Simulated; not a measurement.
# ZnCl₂ and CdCl₂ side by side

ZnCl₂ and CdCl₂ in single layers of one structure, both computed with PBE. They differ in one element alone, Zn and Cd, which stand in one column of the periodic table. Each panel has its zero at its own valence-band top.

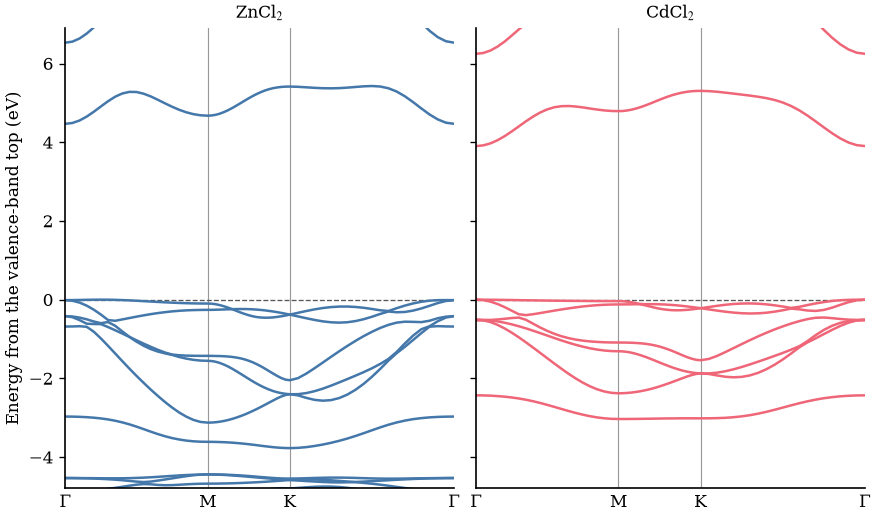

| compound | a (Å) | gap on the path (eV) | kind | valence top | conduction bottom |
| --- | --- | --- | --- | --- | --- |
| ZnCl₂ | 3.61 | 4.47 | indirect | between Γ and M (about 25 % of the way from Γ) | Γ |
| CdCl₂ | 3.90 | 3.90 | direct | Γ | Γ |

From ZnCl₂ to CdCl₂ the gap falls, from 4.47 to 3.90 eV. ZnCl₂ is indirect and CdCl₂ is direct. Spin–orbit coupling is left out, which matters most for the heaviest of them.

Measured cost of the runs behind these results (SCF and bands, PBE, 3 atoms, cutoff 420 eV), on shared hosts:

| formula | k-mesh | hardware | wall time |
| --- | --- | --- | --- |
| ZnCl2 | 9×9×1 | 4 threads of Intel Xeon Platinum 8488C (Sapphire Rapids) | 1.9 s |
| CdCl2 | 8×8×1 | 4 threads of Intel Xeon Platinum 8375C at 2.90GHz (Ice Lake) | 2.1 s |
